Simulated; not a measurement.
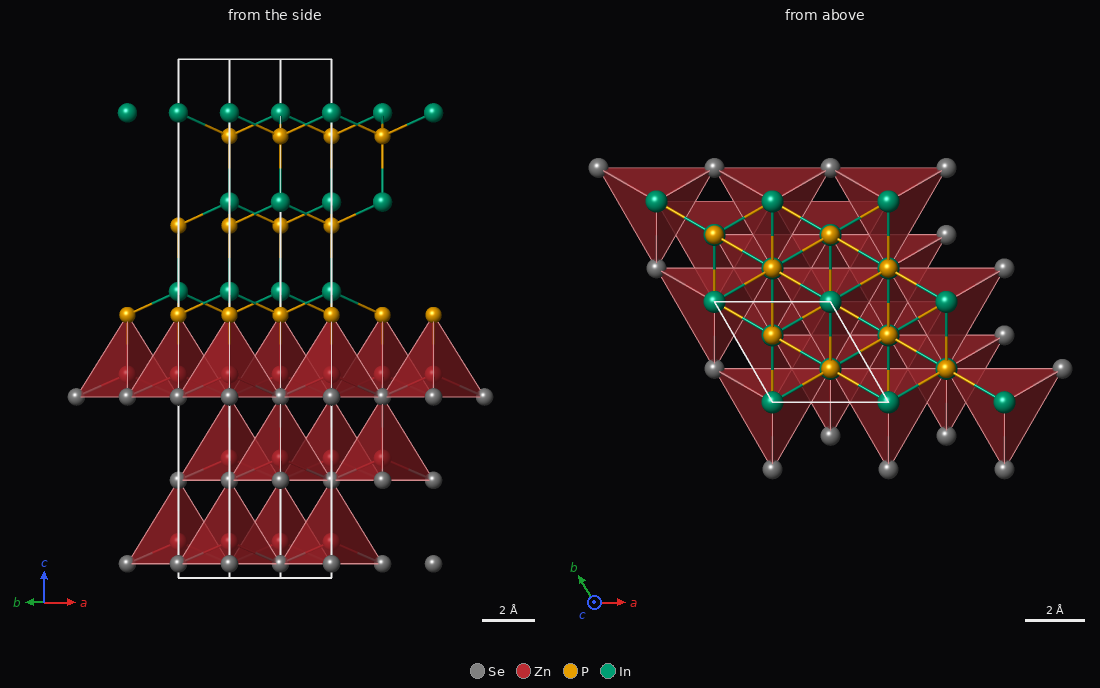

A polyhedral picture of a periodic stack of two materials, seen from the side and from above; the box is the simulation cell in a reduced setting, and 2×2 cells are drawn in the plane (a layer on the cell's face shows at both ends).

Which crystals and which planes make up the interface?

Answer. ZnSe (1 1 1) (F-43m, 6 atoms) and InP (1 1 1) (F-43m, 6 atoms).

Give the in-plane cell and the period of the stack.

Answer. The in-plane vectors are 3.98 and 3.98 Å long, those of ZnSe, to which InP is strained; the stack repeats after 20.3 Å.

The atoms and the stacking vector were relaxed with the program, DFT PBEsol, scalar-relativistic, plane waves, PAW, the in-plane cell held. The two parents, named as they started, are listed structures, not always the stable forms, and thin layers can change their stacking on relaxation.

Timing: the PBEsol cell relaxation behind this (12 atoms in its input) needed 17 min on one thread (processor not recorded). The program was a development build.
